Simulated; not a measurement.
# Relaxation around a Cs interstitial in CsBr

A Cs interstitial in CsBr, a crystal with space group Pm3̄m: charge state −1, in a supercell of 55 atoms. The atoms were relaxed with PBEsol.

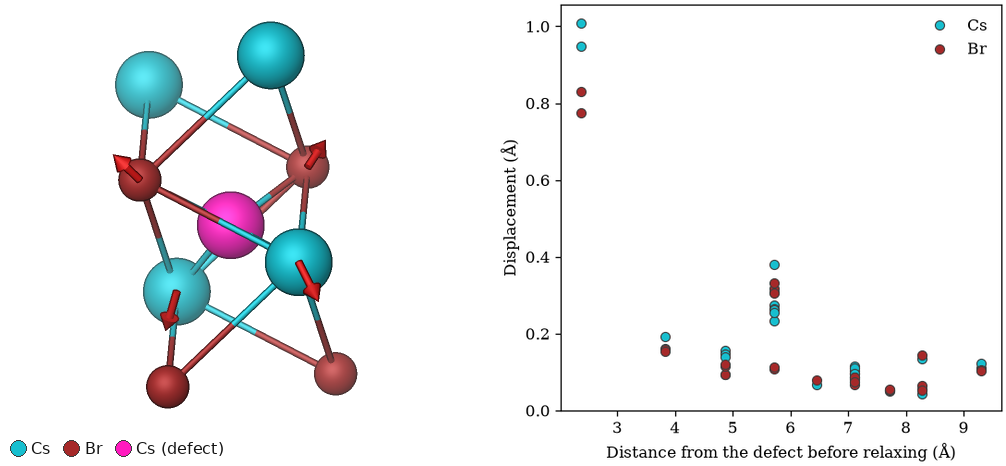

Left: the surroundings of the defect before relaxing, with arrows that show the displacements. Right: how far each other atom moves.

The nearest neighbours of the Cs atom are two Cs and two Br. Their distance from it grows from 2.37 to 3.21 Å on average. They don't all do so alike: afterwards they lie between 3.09 and 3.32 Å away. Cs itself leaves the site's centre by 0.10 Å. The largest displacement of another atom is 1.01 Å; beyond 6.4 Å, half the shortest distance between a defect and its periodic image, no atom moves by more than 0.15 Å.

Run time: 4.8 min on 4 threads of Arm Neoverse V2, shared host (relaxation of atoms, PBEsol, Cs28Br27, 55 atoms, charge -1, k-mesh 1×1×1, cutoff 420 eV).
